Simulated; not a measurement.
# PtSe2 (model structure) sheet: optical absorption, part 2 of 2

Aim: how much light one layer of PtSe2 (model structure) absorbs, and at which energies. The structure is a model built here, which may or may not match a known phase.

DFT, PBE, plane-wave PAW, default files, scalar-relativistic, independent-particle optical response without local fields.

So far: Set-up; Relaxation.

### 3. Ground state and bands

The self-consistent density comes first; it also tells whether there is a gap, which decides the occupations and the need for a Drude term.

This step: DFT, PBE, plane-wave PAW, default files, scalar-relativistic, ground state.

The cell differs from the one that the last finished run ended in (c 28.592 → 17.620 Å).

The input, input.yaml:

```yaml
crystal:
  lattice:
    - [3.7483871991, -2.9e-09, 0.0]
    - [-1.874193597, 3.2461985391, 0.0]
    - [0.0, 0.0, 17.62]
  atoms:
    - { symbol: Pt, position: [0.3333333333, 0.6666666667, 0.5] }
    - { symbol: Se, position: [0.0, 0.0, 0.5742150651] }
    - { symbol: Se, position: [0.6666666667, 0.3333333333, 0.4257849349] }
kpoints:
  mp_grid: { grid: [8, 8, 1] }
  band_path:
    path:
      - [0.0, 0.0, 0.0]
      - [0.5, 0.0, 0.0]
      - [0.33333333, 0.33333333, 0.0]
      - [0.0, 0.0, 0.0]
    npoints: 20
scf:
  occupations: { method: fermi_dirac, width: 0.05 }
  n_extra_bands: 7
hamiltonian:
  xc: pbe
  pseudopotentials: { kind: paw }
output:
  forces: true
  stress: true
  populations: true
  write_bands: true
  write_density: true
  write_potential: true
  elf: true
  volumetric_format: npy
```

The run is started by

```
dft run input.yaml --threads 4 --pin off --max-ram 8192MiB --backend cpu --events-out ev --progress --plain --runs-dir out
```

Numbers of over 12 decimals in the logs are rounded to 6 here.

The program printed:

```text
[...]
Crystal: 3 atoms, lattice volume = 214.400 Å³
Basis set: ecut = 420 eV, 4175 PW (Γ), exchange–correlation on 54×54×240 points (8 copies of the dense FFT grid, shifted against one another)
Bands: 32, of which v1, the nominal top of the filled ones, is band 25 counted from 1 (24 counted from 0)
Symmetry: 12 space group operations
[...]
k-points: 10 of 64
[...]
SCF iter   1: F=—  HF=-23462.360917 eV  |F-HF|=—  |Δ(HF+E_count)|=         —  Δρ=1.67e-3  dr2=6.32e-3  ethr=1.77e-3  ⟨swp⟩=7.9  Hψ=1485  notcnv=0  defer=3
[...]
SCF iter   7: F=-23462.360522 eV  HF=-23462.360522 eV  |F-HF|=5.13e-9  |Δ(HF+E_count)|=   4.45e-8  Δρ=1.64e-6  dr2=7.47e-9  ethr=2.00e-10  ⟨swp⟩=17.3  Hψ=2452  notcnv=0
SCF 1 converged in 7 iterations: F = -23462.360522 eV  dr2 = 7.47e-9
[...]
NSCF: frozen V_eff on 61 k-points
SCF converged after 7 iterations
Free energy (F): -23462.360522 eV
[...]
Internal energy: -23462.360522 eV  (E = F + TS)
E sigma→0 (E₀):  -23462.360522 eV
Entropy (-TS):   -0.000000 eV (-0.000 meV/atom)
Fermi energy:    0.059667 eV
[...]
--- Forces (eV/Å), atoms counted from 1 ---
  atom   1  Pt     0.00000000     0.00000000     0.00000000
  atom   2  Se     0.00000000     0.00000000     0.00420296
  atom   3  Se     0.00000000     0.00000000    -0.00420296
  max |Σ_I F_I| component: 0.00e0 eV/Å
--- Stress (GPa, compression-positive) ---
       -0.002887       0.000000      -0.000000
        0.000000      -0.002887      -0.000000
       -0.000000      -0.000000       0.008284
  P = ⅓ Tr σ = 0.0008 GPa (0.008 kbar)
--- Band table (eV; the first three rows and the last of 10) ---
  k-point 0: bands = [... 21 lower, -1.8396, -1.2045, -0.6598, -0.6598, 2.2984, 2.2984, 3.8597, 4.6635, ... 3 higher]
  k-point 1: bands = [... 21 lower, -2.3326, -0.9451, -0.7406, -0.6755, 1.3980, 2.0863, 4.3801, 4.9386, ... 3 higher]
  k-point 2: bands = [... 21 lower, -2.8079, -1.2192, -1.0112, -0.8392, 0.7481, 1.9045, 4.8665, 5.2955, ... 3 higher]
  k-point 9: bands = [... 21 lower, -3.0521, -2.8196, -1.7255, -1.4886, 1.0725, 1.3827, 5.3154, 7.2471, ... 3 higher]
--- Löwdin populations: 3 sites ---
  site symbol       q [e]
     0     Pt     17.4467
     1     Se     16.1760
     2     Se     16.1760
  spilling = 0.004026 (of n_electrons = 50.000000)
```

It took 3.2 s on 4 threads of Intel Xeon Platinum 8559C (Emerald Rapids), shared host; peak memory 0.65 GiB; 8.4 s of CPU time.

The column dr2 measures how far the density is from self-consistency, as an energy; F and HF (Harris–Foulkes) agree once it is small.

This step gave:

* free energy: -23462.3605 eV
* Fermi energy: 0.05967 eV
* gap by band count: 1.408 eV
* electrons: 50
* symmetry operations: 12
* gap on the path: 1.384 eV
* least direct gap on the path: 1.512 eV

There is a gap, 1.38 eV on the path, so no carriers' term is needed.

Electronic bands along the path, in eV, zero at the Fermi level; v1 is the highest filled band, c1 the lowest empty one:

| point | v4 | v3 | v2 | v1 | c1 | c2 | c3 | c4 |
| --- | --- | --- | --- | --- | --- | --- | --- | --- |
| Γ | -1.90 | -1.26 | -0.72 | -0.72 | 2.24 | 2.24 | 3.80 | 4.60 |
| M | -2.95 | -2.62 | -2.51 | -2.05 | 1.67 | 2.00 | 4.01 | 5.51 |
| K | -3.17 | -2.87 | -1.65 | -1.65 | 1.10 | 1.10 | 5.39 | 7.46 |
| Γ | -1.90 | -1.26 | -0.72 | -0.72 | 2.24 | 2.24 | 3.80 | 4.60 |

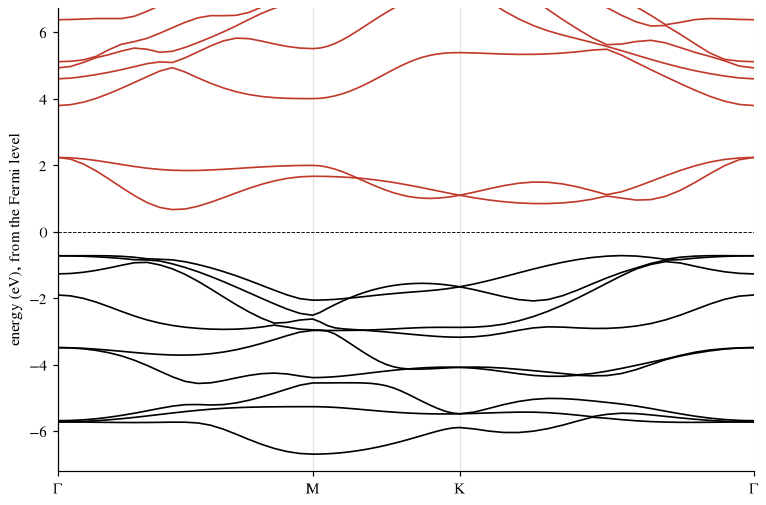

Electronic bands along the path; lines of filled and empty bands in two colours.

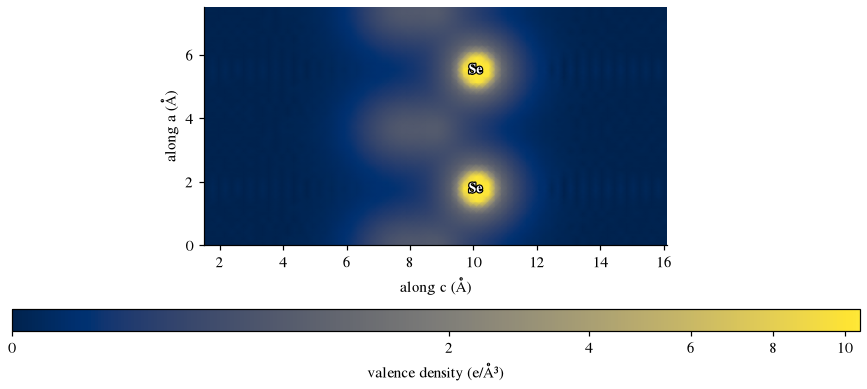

Valence density in the ca plane at fractional y = 0.000, with atoms of Se within 0.2 Å of it. It is the smooth field of the valence electrons, not physical close to the nuclei. The map starts off the cell's origin, so that atoms lie inside it. The colour scale is stretched toward low values. The far vacuum is left out of the map.

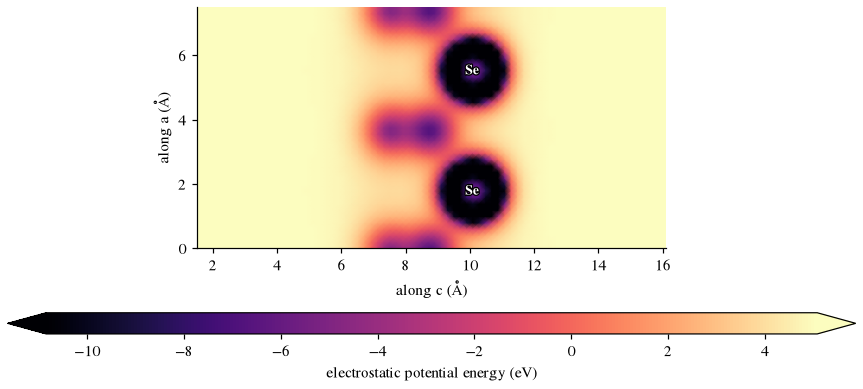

Electrostatic potential energy in the ca plane at fractional y = 0.000, with atoms of Se within 0.2 Å of it. With pseudopotentials it is smooth inside the atoms' cores, unlike the true potential. The map starts off the cell's origin, so that atoms lie inside it. The far vacuum is left out of the map.

### 4. Spectrum

With the density converged, the vertical transitions are summed over the zone.

This step: DFT, PBE, plane-wave PAW, default files, scalar-relativistic, independent-particle optical response without local fields.

input.yaml, the sections that differ from step 3:

```yaml
kpoints:
  mp_grid: { grid: [8, 8, 1] }
scf:
  occupations: { method: fixed }
output:
  optics:
    e_range: [0, 15]
    de: 0.05
    sigma: 0.1
    nscf_kmesh: { grid: [15, 15, 1] }
    bands: { spectra_wanted_up_to: 15 }
# crystal, hamiltonian: as in step 3
```

The program printed:

```text
[...]
Crystal: 3 atoms, lattice volume = 214.400 Å³
Basis set: ecut = 420 eV, 4175 PW (Γ)
Bands: 30, of which v1, the nominal top of the filled ones, is band 25 counted from 1 (24 counted from 0)
Symmetry: 12 space group operations
[...]
k-points: 10 of 64
[...]
SCF iter   1: F=—  HF=-23462.360969 eV  |F-HF|=—  |Δ(HF+E_count)|=         —  Δρ=1.66e-3  dr2=6.11e-3  ethr=1.77e-3  ⟨swp⟩=5.0  Hψ=1098  notcnv=0  defer=29
[...]
SCF iter  10: F=-23462.360502 eV  HF=-23462.360502 eV  |F-HF|=7.28e-12  |Δ(HF+E_count)|=  1.46e-11  Δρ=1.57e-8  dr2=4.80e-13  ethr=1.00e-12  ⟨swp⟩=11.5  Hψ=1100  notcnv=0
SCF 1 converged in 10 iterations: F = -23462.360502 eV  dr2 = 4.80e-13
[...]
output.optics: what the bands over the 69 summed would add to eps1, eps2 and the energy-loss function is held between a lower and an upper bound (8 Lanczos steps). eps1, eps2 and their loss function (loss_summed_bands) are given on every row as the summed bands alone make them. Along an axis, on a row where the two bounds hold the loss function to about 1 % of the greater of itself and 0.5 % of |1/eps|, its cell (loss_completed) is given, with the completed eps1 and eps2 that it is formed of (a cell that is left empty reads nan in the table and null in the record). The two bounds hold it so along every axis on all 301 rows up to 15.000 eV. [rest of the remark cut]
SCF converged after 10 iterations
Free energy (F): -23462.360502 eV
[...]
Internal energy: -23462.360502 eV  (E = F + TS)
E sigma→0 (E₀):  -23462.360502 eV
Fermi energy:    -0.659778 eV
[...]
--- Band table (eV; the first three rows and the last of 10) ---
  k-point 0: bands = [... 21 lower, -1.8396, -1.2045, -0.6598, -0.6598, 2.2985, 2.2985, 3.8600, 4.6646, ... 1 higher]
  k-point 1: bands = [... 21 lower, -2.3326, -0.9451, -0.7405, -0.6754, 1.3981, 2.0863, 4.3804, 4.9402, ... 1 higher]
  k-point 2: bands = [... 21 lower, -2.8078, -1.2192, -1.0111, -0.8392, 0.7481, 1.9046, 4.8666, 5.2954, ... 1 higher]
  k-point 9: bands = [... 21 lower, -3.0520, -2.8195, -1.7254, -1.4886, 1.0726, 1.3827, 5.3154, 7.2472, ... 1 higher]
```

Elapsed: 15 s, on 4 threads; peak memory 1.3 GiB.

Numbers from this step:

```
static polarisability along x                         : 8.546 Å
onset (0.5 % absorbance, or the direct gap if higher) : 1.551 eV
strongest absorbance peak                             : 6.347 eV
peak absorbance                                       : 20.90 %
least direct gap on the mesh                          : 1.551 eV
bands summed                                          : 69
spectra valid up to                                   : 20.59 eV
program's estimate of the k-sum error in Im epsilon   : 0.14 %
electrons in the f-sum                                : 21.59
```

The absorbance of the free sheet, E ∥ x or y has structure finer than the step of the table below, so its rows give means over 1 eV, whole bins alone (the curve runs from 0 to 15 eV). Peaks (eV: height): 1.9: 19.9, 2.8: 16.2, 3.5: 11.9, 5.1: 7.80, 6.3: 20.9, 10.8: 11.7, 12.3: 15.6.

Table of absorbance of the free sheet, E ∥ x or y by photon energy; means over each step:

| photon energy (eV) | absorbance of the free sheet, E ∥ x or y (%) |
| --- | --- |
| 1 | 0.335 |
| 2 | 13.9 |
| 3 | 11.9 |
| 4 | 8.23 |
| 5 | 5.83 |
| 6 | 14.9 |
| 7 | 11.0 |
| 8 | 5.02 |
| 9 | 5.13 |
| 10 | 7.54 |
| 11 | 10.1 |
| 12 | 11.0 |
| 13 | 8.38 |
| 14 | 7.02 |

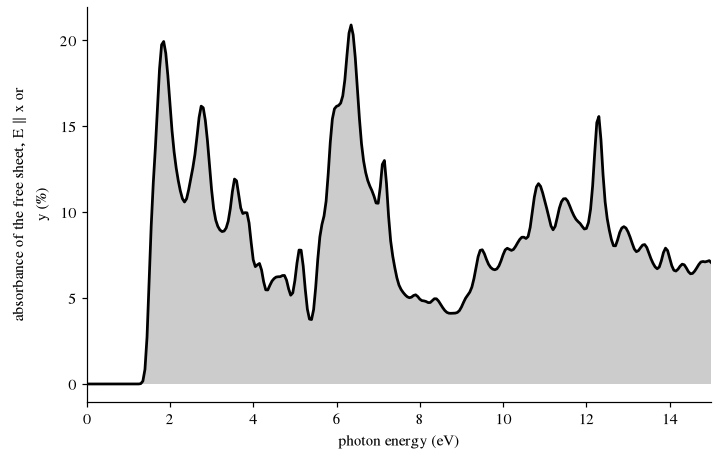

Absorbance of the free sheet, E ∥ x or y against photon energy.

The Im polarisability per area, E ∥ x or y has structure finer than the step of the table below, so its rows give means over 1 eV, whole bins alone (the curve runs from 0 to 15 eV). Peaks (eV: height): 1.8: 21.9, 2.8: 11.1, 6.3: 6.65.

Im polarisability per area, E ∥ x or y against photon energy; means over each step:

| photon energy (eV) | Im polarisability per area, E ∥ x or y (Å) |
| --- | --- |
| 1 | 0.378 |
| 2 | 13.4 |
| 3 | 7.35 |
| 4 | 3.65 |
| 5 | 1.97 |
| 6 | 4.65 |
| 7 | 2.85 |
| 8 | 1.04 |
| 9 | 0.941 |
| 10 | 1.28 |
| 11 | 1.61 |
| 12 | 1.62 |
| 13 | 1.11 |
| 14 | 0.850 |

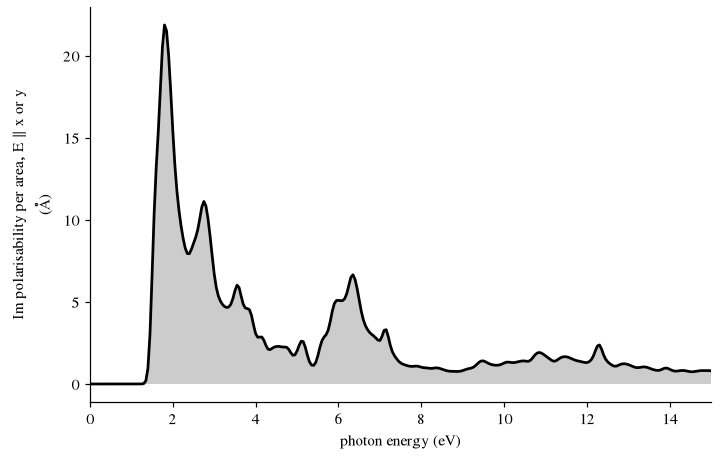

Im polarisability per area, E ∥ x or y against photon energy.

Table of Re polarisability per area, E ∥ x or y by photon energy:

| photon energy (eV) | Re polarisability per area, E ∥ x or y (Å) |
| --- | --- |
| 0 | 8.55 |
| 1 | 10.9 |
| 2 | -0.634 |
| 3 | -3.29 |
| 4 | -2.12 |
| 5 | 0.705 |
| 6 | 1.31 |
| 7 | -1.74 |
| 8 | -1.22 |
| 9 | -0.231 |
| 10 | -0.0436 |
| 11 | -0.546 |
| 12 | -0.379 |
| 13 | -1.00 |
| 14 | -0.942 |
| 15 | -0.951 |

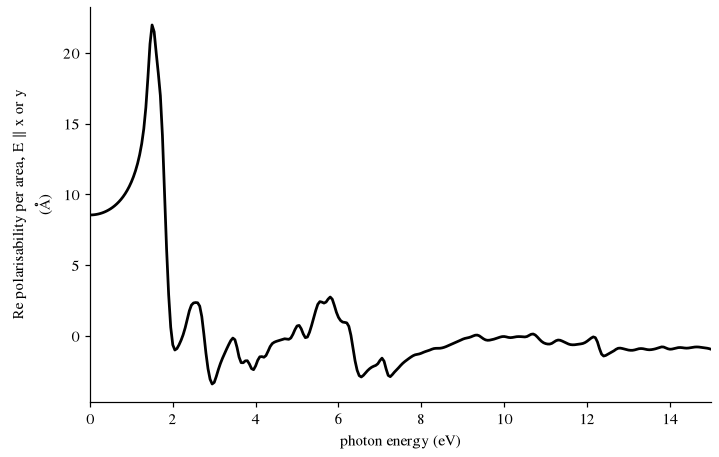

Re polarisability per area, E ∥ x or y, plotted against photon energy.

### 5. Static response with local fields

Perturbation theory gives the static response with local fields and the functional's kernel, and it needs no empty bands.

This step: DFT, PBE, plane-wave PAW, default files, scalar-relativistic, static field response by perturbation theory with local fields.

input.yaml, the sections that differ from step 4:

```yaml
crystal:
  lattice:
    - [3.7483871991, -2.9e-09, 0.0]
    - [-1.874193597, 3.2461985391, 0.0]
    - [0.0, 0.0, 17.62]
  atoms:
    - { symbol: Pt, position: [0.3333333333, 0.6666666667, 0.5] }
    - { symbol: Se, position: [0.0, 0.0, 0.5742150651] }
    - { symbol: Se, position: [0.6666666667, 0.3333333333, 0.4257849349] }
  periodic: [true, true, false]
dielectric: {}
# kpoints, scf, hamiltonian: as in step 4
# output: removed
```

The program printed:

```text
[...]
Warning: crystal.symmetry: narrowed to the stabiliser of the run's FFT grids — unitary ops 12 → 6. A dielectric: run reduces its k-points by its symmetry operations and, unless it solves one direction alone, fills in the field directions that it does not solve by them, which is exact only for operations that map its FFT grids onto themselves: under any other, a row that it fills in would bear another direction's share of the grids' error, or an atom's Born charges a like atom's. Excluded: 6 operations. The run can therefore solve more perturbations, solve them on more k-points, or both, and cost more. [rest of the remark cut]
[...]
Crystal: 3 atoms, lattice volume = 353.246 Å³
Basis set: ecut = 420 eV, 6913 PW (Γ), exchange–correlation on 54×54×400 points (8 copies of the dense FFT grid, shifted against one another)
Bands: 30, of which v1, the nominal top of the filled ones, is band 25 counted from 1 (24 counted from 0)
Symmetry: 12 space group operations
k-points: 21 of 64 (irreducible under 2 space group operations, time reversal used)
[...]
SCF iter   1: F=—  HF=-23462.368038 eV  |F-HF|=—  |Δ(HF+E_count)|=         —  Δρ=1.33e-3  dr2=6.29e-3  ethr=1.77e-3  ⟨swp⟩=6.3  Hψ=2623  notcnv=0  defer=63
[...]
SCF iter   9: F=-23462.360527 eV  HF=-23462.360527 eV  |F-HF|=9.28e-10  |Δ(HF+E_count)|=   1.78e-9  Δρ=1.11e-7  dr2=4.60e-11  ethr=1.00e-12  ⟨swp⟩=20.5  Hψ=3628  notcnv=0
SCF 1 converged in 9 iterations: F = -23462.360527 eV  dr2 = 4.60e-11
[...]
DFPT response loops at Γ: preconditioner auto → none (the input reference at scf.mixing.eps_inf says where Resta's filter doesn't serve); β = 0.50; Broyden in place of MSR1
── the response to a field inside a basis, on 12×12×1 k-points: an SCF that follows is theirs, and a resumed run solves both again ──
Bands: 26, of which v1, the nominal top of the filled ones, is band 25 counted from 1 (24 counted from 0)
k-points: 42 of 144 (irreducible under 2 space group operations, time reversal used)
[...]
Eigensolver: Dense (42 Hₖ)
SCF iter   1: F=—  HF=-23462.342331 eV  |F-HF|=—  |Δ(HF+E_count)|=         —  Δρ=1.13e-4  dr2=1.20e-5  ethr=1.00e-1
[...]
SCF iter   4: F=-23462.342337 eV  HF=-23462.342337 eV  |F-HF|=1.65e-7  |Δ(HF+E_count)|=   3.57e-7  Δρ=4.14e-6  dr2=4.83e-8  ethr=6.26e-9
SCF 1 converged in 4 iterations: F = -23462.342337 eV  dr2 = 4.83e-8
[...]
SCF converged after 9 iterations
Free energy (F): -23462.360527 eV
[...]
Internal energy: -23462.360527 eV  (E = F + TS)
E sigma→0 (E₀):  -23462.360527 eV
Fermi energy:    -5.732046 eV
[...]
--- Band table (eV; the first three rows and the last of 21) ---
  k-point 0: bands = [... 21 lower, -6.9119, -6.2767, -5.7320, -5.7320, -2.7738, -2.7738, -1.2050 (-1.2051°), -0.4554, ... 1 higher]
  k-point 1: bands = [... 21 lower, -7.4048, -6.0173, -5.8128, -5.7477, -3.6742, -2.9860, -0.6753 (-0.6757°), -0.2023, ... 1 higher]
  k-point 2: bands = [... 21 lower, -7.8801, -6.2915, -6.0834, -5.9115, -4.3241, -3.1677, -0.2065 (-0.2066°), 0.2539, ... 1 higher]
  k-point 20: bands = [... 21 lower, -7.9017, -7.5612, -7.0891, -6.1320, -4.1608, -3.5141, 0.3280, 1.1907, ... 1 higher]
  ° read free of the cell's end (the report's vacuum.weakly_bound_levels)
--- Dielectric response (ions clamped): 3 representative field directions + reference, inside a basis on a mesh of 144 k-points (Σ response iterations 15) ---
  ε∞ (high-frequency dielectric tensor):
        4.394687     0.000000     0.000000
        0.000000     4.394687     0.000000
        0.000000     0.000000     1.168305
  α∞ (the layer's polarisability for a field applied outside it; Å, Gaussian; ε∞ is over the cell's 29.031 Å):
        7.842364     0.000000     0.000000
        0.000000     7.842364     0.000000
        0.000000     0.000000     0.388817
  Born effective charges Z* (e; rows j = field, columns β = displacement):
    site 0:
         2.29181    0.00000    0.00000
         0.00000    2.29181    0.00000
         0.00000    0.00000   -0.01332
    site 1:
        -1.14590   -0.00000    0.00000
        -0.00000   -1.14590   -0.00000
        -0.00000   -0.00000    0.00666
    site 2:
        -1.14590   -0.00000   -0.00000
        -0.00000   -1.14590   -0.00000
        -0.00000   -0.00000    0.00666
  Z* charge neutrality: 1.619e-3 e pre-enforcement
  solved inside a basis spanned on kpoints, on 12×12×1 k-points, its susceptibility summed on 14×14×1: ε∞ is read to err by 2.1e-2, Z* by 2.0e-2 e (field_mesh: kpoints solves on kpoints); Z* is corrected for what the basis lacks
```

The job ended after 35 s (4 threads; peak memory 1.6 GiB).

Read-outs, printed or worked out from the files:

| Item | Value |
| --- | --- |
| static polarisability along x | 7.842 Å |

Polarisability per area with local fields (Å):

```
7.84 0.00 0.00
0.00 7.84 0.00
0.00 0.00 0.39
```

Diagonal elements. Born, by row:

| atom | Z*xx (e) | Z*yy (e) | Z*zz (e) |
| --- | --- | --- | --- |
| Pt1 | 2.292 | 2.292 | -0.013 |
| Se2 | -1.146 | -1.146 | 0.007 |
| Se3 | -1.146 | -1.146 | 0.007 |

The principal values of the polarisability per area with local fields are 0.39, 7.84 and 7.84 Å.

### 6. Results

| Quantity | Value |
| --- | --- |
| gap on the path | 1.38 eV |
| least direct gap on the path | 1.51 eV |
| static polarisability along x | 8.55 Å |
| onset (0.5 % absorbance, or the direct gap if higher) | 1.55 eV |
| strongest absorbance peak | 6.35 eV |
| peak absorbance | 20.9 % |
| static polarisability along x (static response with local fields) | 7.84 Å |

What this shows: At this level (PBE, independent particles) the PtSe2 sheet has a static in-plane polarisability of 8.55 Å (7.84 Å with local fields) and absorbs 11.2 % of green light at normal incidence. The gap is indirect (1.38 eV), so absorption without phonons can begin only at the direct gap of 1.51 eV. Lines 0.1 eV wide carry a tail of absorption under the direct gap, past the threshold already at 1.37 eV. In the base run the highest peak of the absorbance is 20.9 % of normally incident light, at 6.35 eV (E ∥ x, up to 15 eV). With local fields and the functional's kernel the static response is 7.84 against 8.55 for independent particles (-8 %). In the base spectrum excitons and phonon-assisted transitions are missing, and so are local fields; PBE gaps are as a rule too small, which pulls the onset down and the polarisability up. In the base run ε includes the program's bounded estimate of what the bands above those summed add. Spin-orbit coupling is left out although heavy atoms are present. In the base run the cell is 17.6 Å high, and the in-plane polarisability is (ε − 1) times that height over 4π; a run in another cell uses its own height.

[Logs are printed without paths, hosts, clocks, repeated set-up lines and the standing remarks that a program may print on its own settings, such as how far it seeks lower states.]

[Hosts, paths, dates, database ids (printed as entryN), source tags and the programs' standing remarks are cut or masked in the printed files.]
